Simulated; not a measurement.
# How zinc reflects light

Zinc (Zn), hexagonal, space group P6₃/mmc (No. 194); a = 2.670 Å and c = 4.966 Å. The response was computed with PBEsol, for independent particles, on a mesh of 18 × 18 × 8 k-points. The carriers enter as a Drude term with a damping of 0.05 eV, which is set by hand. The field points across the optic axis.

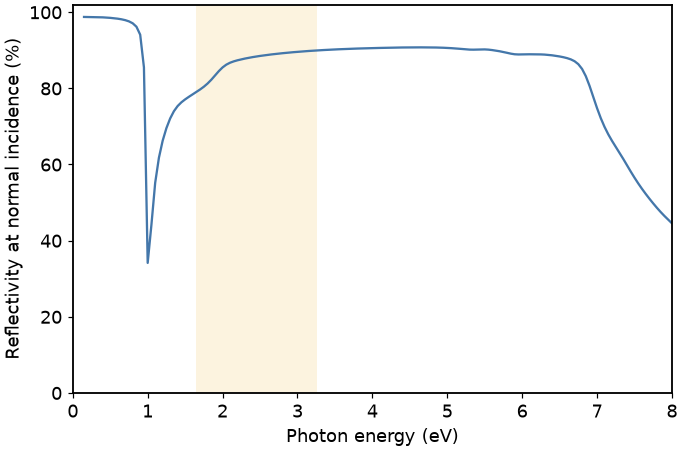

At 0.5 eV the metal reflects 99 % of the light. Within the visible range (shaded) the value runs between 79 and 90 %. The carriers alone would have a plasma energy of 8.5 eV; transitions between bands shape the curve as well.

Local fields are left out.

Cost of the run (SCF and optical response, PBEsol, Zn, 2 atoms, k-mesh 13×13×7, cutoff 420 eV, dense mesh 18×18×8): 3.3 min of wall time on 4 threads of AMD EPYC (Zen 3), shared host.
